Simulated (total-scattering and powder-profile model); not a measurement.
# How small crystallites broaden the lines of AlFe₃

AlFe₃ (space group Pm3̄m, No. 221), with a = 3.639 Å (computed by DFT). The lines were simulated for X-rays of 0.4959 Å with everything equal but the crystallites: large ones, ones of 50 nm and 30 nm, and ones with a microstrain of 0.4 %. The left panel shows the shape that the simulation gives one line, without its neighbours; the right one shows the widths of all lines.

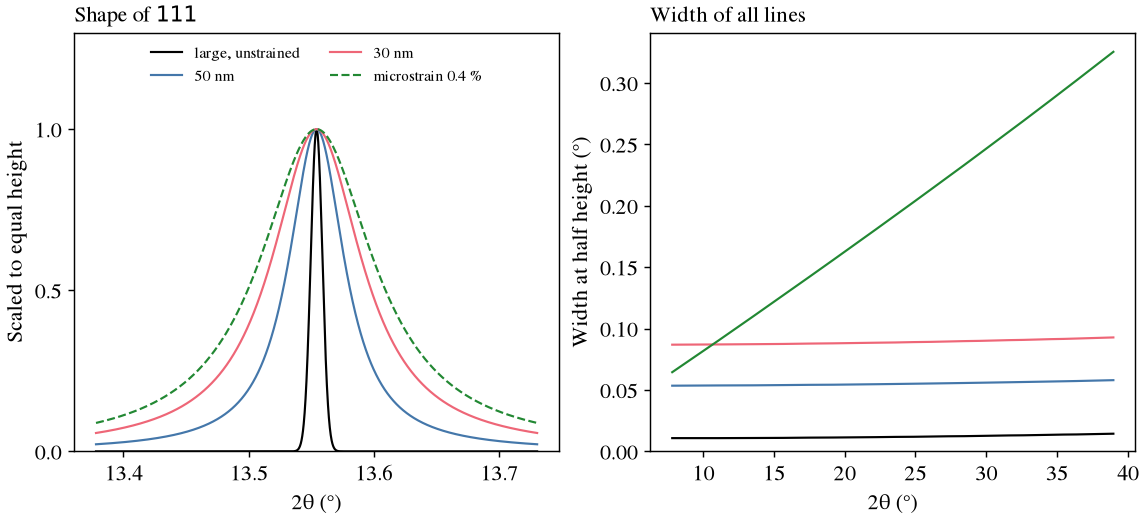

(111) at 13.6° is 0.011° wide for large, unstrained crystallites, which is the instrument's share, and 0.087° for crystallites of 30 nm. Scherrer's formula D = 0.9λ/(β cos θ), with the difference of 0.076° as β, gives 34 nm against the 30 nm put in; the two widths don't simply add, since the instrument's part is Gaussian and that of the size Lorentzian. Microstrain, a spread of the lattice constants, broadens lines by 4ε tan θ and so acts most at high angles (0.065° to 0.325° wide over this range at 0.4 %), while the size broadens them by 1/cos θ, nearly evenly at low angles. That difference tells the two apart. The run says nothing on whether this crystal structure is the stable one.
